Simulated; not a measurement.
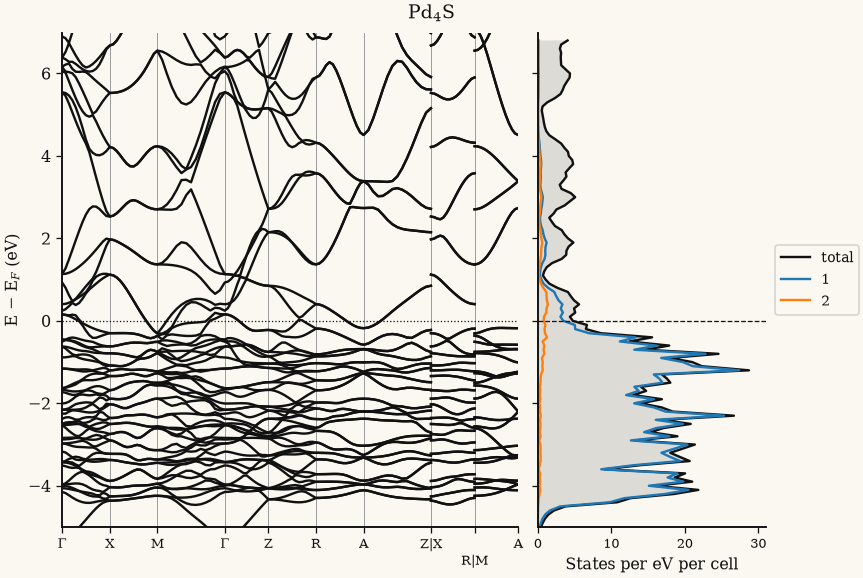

Band structure and density of states. Energies are counted from the Fermi level. The partial curves are projected on Löwdin-orthogonalised atomic shells; they sum to less than the total at higher energies, where shells without a projector contribute.

Calculation on Pd₄S, space group P-42_1c, 10 atoms in the cell.

Method: DFT PBEsol, scalar-relativistic, plane waves, PAW, no spin polarisation, 8×8×8 k mesh, 420 eV cutoff, Gaussian smearing of 0.1 eV.

**The numbered curves are projections. Which is which? The candidates: Pd 4d, S 3p.**

1 is Pd 4d; 2 is S 3p.

**Is there a gap at the Fermi level?**

A metal: 4 bands cross the Fermi level along this path.

The cell is at −8 GPa in this functional.

Timing: the PBEsol single point behind this (10 atoms in its input) took 8.2 min on one thread of Intel Xeon at 2.7 GHz, with a peak memory of 1.4 GiB. The host was shared, and the program was a development build.
